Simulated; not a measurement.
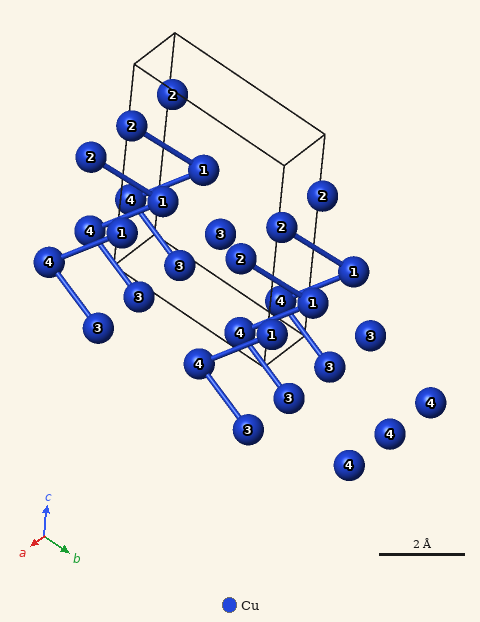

*The input geometry (ball-and-stick view of the cell of the calculation, set on other vectors, repeated 3 × 2 × 1, seen slightly off an axis; atoms are numbered from 1 in the order of the input). An atom can appear more than once, as a periodic image.*

**Single-point calculation, with input and output: Cu**

The run: single-point calculation of Cu (4 atoms in the cell). Method and program: DFT PBEsol, scalar-relativistic, plane waves, PAW, no spin polarisation.

The structure derives from a Materials Project entry. It belongs to a series of runs on one base structure; here: a zone-boundary wave of random shape, sigma 0.25 A. Figures and captions count atoms from 1; the log counts them from 0 in places.

Input:
```yaml
crystal:
  lattice:
    - [-2.5205910261, 0.0, 0.0]
    - [0.0, 4.3657917223, 0.0]
    - [1.2602955131, -2.1828958612, -4.1165232707]
  atoms:
    - { symbol: Cu, position: [0.8147823115, 0.2202682855, 0.6920839193] }
    - { symbol: Cu, position: [0.4352176885, 0.6963983811, 0.8079160807] }
    - { symbol: Cu, position: [0.2080012248, 0.7968994086, 0.2086078028] }
    - { symbol: Cu, position: [0.5419987752, 0.2864339248, 0.2913921972] }
basis:
  ecutwfc: 420
kpoints:
  mp_grid: { grid: [14, 14, 14] }
hamiltonian:
  xc: pbesol
scf:
  occupations: { method: gaussian, width: 0.15 }
output:
  forces: true
  stress: true
  eigenvalues: true
```

Launched with:
```bash
dft run input.yaml --threads 2 --pin off --max-ram 5120MiB --backend cpu --events-out ev --progress --plain --runs-dir out
```

The program's output:
```
Engine: dft, aarch64-unknown-linux-gnu
Pseudopotentials: kind: paw
Pseudopotential: Cu, paw, valence charge 19, recommended cutoff 420 eV (normal), Cu.paw
Functional definition: PBEsol
  exchange = pbesol_x
  correlation = pbesol_c
Crystal: 4 atoms, lattice volume = 45.300 Å³
Basis set: ecut = 420 eV, 899 PW (Γ), exchange–correlation on 36×60×72 points (8 copies of the dense FFT grid, shifted against one another)
Bands: 46, of which v1, the nominal top of the filled ones, is band 38 counted from 1 (37 counted from 0)
Symmetry: 1 space group operations
Space group: P1 (ITA 1), of the structure as read, at distance tolerance 3.6e-5 Å
k-points: 1376 of 2744 (time reversal used)
Non-local potential: Cu, projectors of the file, l = 0: 3, l = 1: 2, l = 2: 3, l = 3: 1
PAW form: soft (Blöchl's): semilocal exchange-correlation on the pseudo side does not see the compensation charge
PAW frozen core: Cu, regenerated for the run's functional, and the local potential with it (the file was generated under x = pbe(κ = 0.804, μ = 0.2195149727645171), c = pbe(β = 0.06672455060314922))
PAW one-centre angular grid: Cu, 590 points (default); XC on 64 Gauss nodes
Initial density: superposition of atomic densities (neutral atoms: chi_scale 0, normalization atom), corrected by the library's trained network
Initial wavefunctions: pseudopotential atomic-orbital guess
Functional: x = pbesol(κ = 0.804, μ = 0.12345679012345678), c = pbesol(β = 0.046)
SCF iter   1: F=—  HF=-26352.440529 eV  |F-HF|=—  |Δ(HF+E_count)|=         —  Δρ=2.04e-2  dr2=9.89e-2  ethr=1.77e-3  ⟨swp⟩=5.1  Hψ=200063  notcnv=0  defer=1414
preconditioner: auto → Kerker (q_TF=auto, 2.974 Å⁻¹)  [metal: Δε(μ)=0.002 eV  Ē_g=10.945 eV  σ=0.150 eV  W_gap=0.01  n_scr=20 (ndim 8)  ℏωp=36.6 eV  f_vac=0.000  D(μ)=1.09/eV (n_scr^D=6)]
SCF iter   2: F=—  HF=-26352.419573 eV  |F-HF|=—  |Δ(HF+E_count)|=   2.10e-2  Δρ=2.65e-3  dr2=2.34e-3  ethr=1.30e-4  ⟨swp⟩=2.0  Hψ=109685  notcnv=0  defer=2915
SCF iter   3: F=—  HF=-26352.418528 eV  |F-HF|=—  |Δ(HF+E_count)|=   1.04e-3  Δρ=2.49e-3  dr2=2.10e-3  ethr=3.08e-6  ⟨swp⟩=2.8  Hψ=103798  notcnv=0  defer=2915
SCF iter   4: F=—  HF=-26352.417866 eV  |F-HF|=—  |Δ(HF+E_count)|=   6.62e-4  Δρ=3.67e-4  dr2=7.37e-5  ethr=2.77e-6  ⟨swp⟩=2.5  Hψ=86399  notcnv=0  defer=2915
SCF iter   5: F=—  HF=-26352.417914 eV  |F-HF|=—  |Δ(HF+E_count)|=   4.84e-5  Δρ=1.55e-4  dr2=1.54e-5  ethr=9.70e-8  ⟨swp⟩=2.0  Hψ=90085  notcnv=0  defer=2915
SCF iter   6: F=—  HF=-26352.417913 eV  |F-HF|=—  |Δ(HF+E_count)|=   1.58e-6  Δρ=1.08e-4  dr2=3.28e-6  ethr=2.03e-8  ⟨swp⟩=2.2  Hψ=83107  notcnv=0  defer=2915
SCF iter   7: F=—  HF=-26352.417912 eV  |F-HF|=—  |Δ(HF+E_count)|=   8.00e-7  Δρ=4.07e-5  dr2=6.95e-7  ethr=4.32e-9  ⟨swp⟩=2.0  Hψ=90163  notcnv=0  defer=2915
SCF iter   8: F=-26352.417912 eV  HF=-26352.417912 eV  |F-HF|=2.30e-8  |Δ(HF+E_count)|=   1.38e-7  Δρ=7.16e-6  dr2=2.84e-8  ethr=1.32e-10  ⟨swp⟩=7.6  Hψ=310178  notcnv=0
SCF 1 converged in 8 iterations: F = -26352.417912 eV  dr2 = 2.84e-8
  greatest PAW one-centre occupation: 1.000 electrons in one spin orbital (limit 2), on the Cu atom at site 3 (counted from 0), in its partial waves of l = 0
```

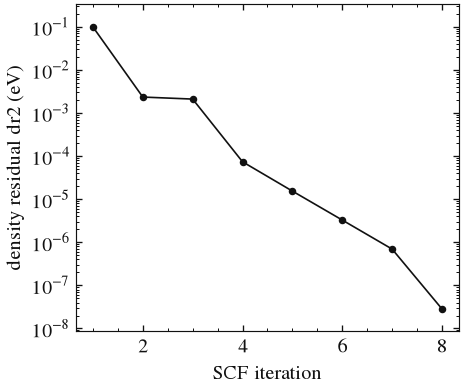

*Convergence of the self-consistent field: density residual dr2 against the SCF iteration.*

The residual falls at every step.

```
SCF converged after 8 iterations
Free energy (F): -26352.417912 eV
Harris-Foulkes:  -26352.417912 eV  (|F-HF|=2.30e-8)
Internal energy: -26352.406128 eV  (E = F + TS)
E sigma→0 (E₀):  -26352.412020 eV
Entropy (-TS):   -0.011784 eV (-2.946 meV/atom)
Fermi energy:    17.575583 eV
--- Per-component energies (eV) ---
  E_band       = -1396.166439
  E_kinetic    = 1209.769121
  E_local      = -16883.872004  (includes V_loc(G=0)·N_el)
  E_nonlocal   = 1572.732199
  E_hartree    = 7486.428863
  E_xc         = -359.791845
  E_vxc        = -466.476560  (∫ρ·V_xc dr)
  E_paw        = -6507.524760  (= ΣΔE_a)
  E_vpaw       = -1801.179668  (= ΣTr[D̂ρ^β])
  E_aug_tail   = 0.001033  (compensation charges beyond the density's cutoff)
  E_ewald      = -12870.973543
  E_core_change = 0.824809  (= ΣΔE_core)
  E_smearing   = -0.011784  (= −TS)
  E_closure    = -0.000000  (closes the sum)
  Σ components = -26352.417912   (vs F -26352.417912, Δ=0.00e0)
--- Forces (eV/Å), atoms counted from 1 ---
  atom   1  Cu    -1.24094515    -4.49762382    -3.64209518
  atom   2  Cu    -0.60656914     3.58675673     3.95058871
  atom   3  Cu     2.74031016    -3.87391443    -3.70693097
  atom   4  Cu    -0.89279316     4.78478550     3.39844555
  max |Σ_I F_I| component: 8.10e-6 eV/Å
--- Stress (GPa, compression-positive) ---
       16.588537      -2.811166      -4.563149
       -2.811166      31.658758       8.886942
       -4.563148       8.886943      44.880443
  P = ⅓ Tr σ = 31.0426 GPa (310.426 kbar)
--- Band table (eV; the first three rows and the last of 1376) ---
  k-point 0: bands = ["-95.0583", "-94.9755", "-94.9336", "-94.8858", "-52.7846", "-52.7061", "-52.6312", "-52.5387", "-52.5173", "-52.4611", "-52.4177", "-52.3955", "-52.3870", "-52.3708", "-52.3456", "-52.3164", "7.6528", "11.5967", "12.0404", "12.1970", "12.9517", "13.1708", "13.5327", "13.6770", "14.1684", "14.2658", "14.5918", "14.6664", "14.8362", "14.9772", "15.1677", "15.1917", "15.4865", "15.5724", "15.8570", "15.8946", "16.0818", "17.1007", "17.9780", "18.7601", "21.0679", "22.0369", "22.7093", "33.6439", "34.9374", "35.3988"]
  k-point 1: bands = ["-95.0582", "-94.9757", "-94.9334", "-94.8858", "-52.7841", "-52.7060", "-52.6299", "-52.5389", "-52.5185", "-52.4610", "-52.4191", "-52.3944", "-52.3869", "-52.3709", "-52.3455", "-52.3166", "7.7002", "11.5788", "12.0181", "12.2472", "12.9293", "13.1783", "13.5240", "13.6815", "14.1184", "14.2760", "14.5303", "14.7041", "14.8367", "14.9882", "15.0778", "15.2401", "15.4801", "15.5823", "15.8281", "15.8996", "16.0791", "16.8451", "17.9373", "18.8431", "21.3874", "22.1739", "22.8347", "33.4048", "34.8495", "35.2524"]
  k-point 2: bands = ["-95.0579", "-94.9764", "-94.9329", "-94.8859", "-52.7828", "-52.7054", "-52.6262", "-52.5395", "-52.5220", "-52.4608", "-52.4226", "-52.3928", "-52.3860", "-52.3712", "-52.3454", "-52.3174", "7.8415", "11.5204", "11.9908", "12.3412", "12.8853", "13.1777", "13.5019", "13.6861", "14.0223", "14.2702", "14.4533", "14.7149", "14.8152", "14.9200", "15.0641", "15.2613", "15.4546", "15.6045", "15.7192", "15.8965", "16.0521", "16.4348", "17.8045", "18.9891", "22.1480", "22.5742", "23.2369", "32.9645", "33.8097", "34.3617"]
  k-point 1375: bands = ["-95.0398", "-94.9794", "-94.9299", "-94.8809", "-52.7982", "-52.7005", "-52.6179", "-52.5866", "-52.5335", "-52.4994", "-52.4421", "-52.4135", "-52.4070", "-52.3937", "-52.3863", "-52.3170", "11.8888", "12.0088", "12.1953", "12.3149", "12.4705", "12.9868", "13.3770", "13.5549", "13.8928", "14.4553", "14.6887", "14.8590", "15.0774", "15.1688", "15.4311", "15.6284", "15.7116", "15.8451", "15.9558", "16.1628", "17.5902", "18.1731", "18.2878", "19.3931", "22.2202", "22.3383", "25.7882", "26.0020", "27.9648", "28.5436"]
```

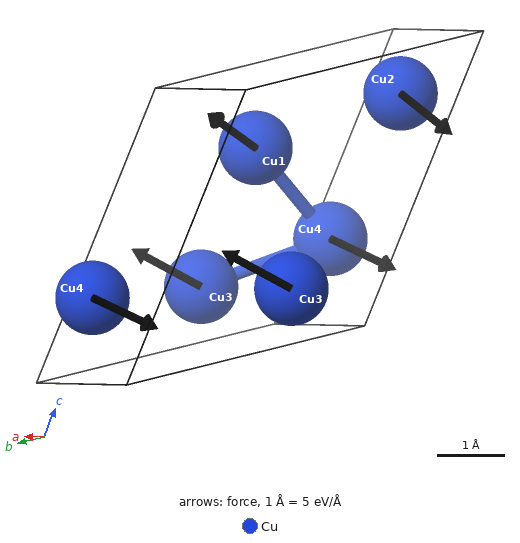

*Forces on the atoms as black arrows (ball-and-stick view of the cell of the calculation, set on other vectors, seen at an oblique angle; atoms are numbered from 1 in the order of the input).*

The largest act on Cu3 (6.02 eV/Å); Cu4 (5.94 eV/Å); Cu1 (5.92 eV/Å); Cu2 (5.37 eV/Å). The geometry is not a stationary point of this energy.

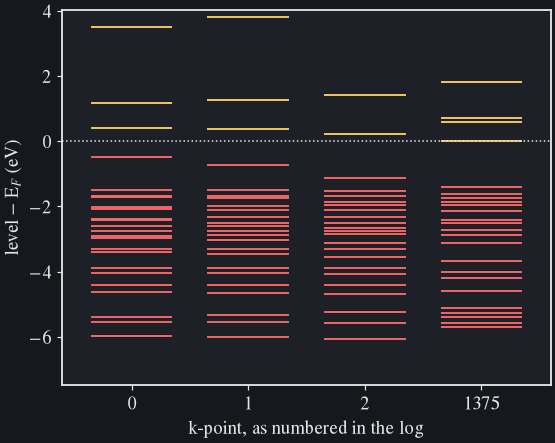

*Kohn–Sham levels near the Fermi level (dotted) at the few k-points that the log prints; levels within 0.02 eV of each other stand side by side.*

The system is metallic on the full mesh.

Results in brief:

| quantity | value |
| --- | --- |
| outcome | converged |
| space group (tolerance 0.01 Å) | P1 (1) |
| electrons treated | 76 |
| free energy | −26352.4179 eV |
| Fermi energy | 17.576 eV |
| gap on the k-point mesh | none (metallic) |
| pressure | 31.04 GPa |
| largest force (length of the vector) | 6.021 eV/Å |
| hardware | 2 threads of Arm Neoverse V2, 24 GiB of memory available, shared host |
| wall time | 2.5 min (CPU time 5 min) |
| peak memory | 2.1 GiB |
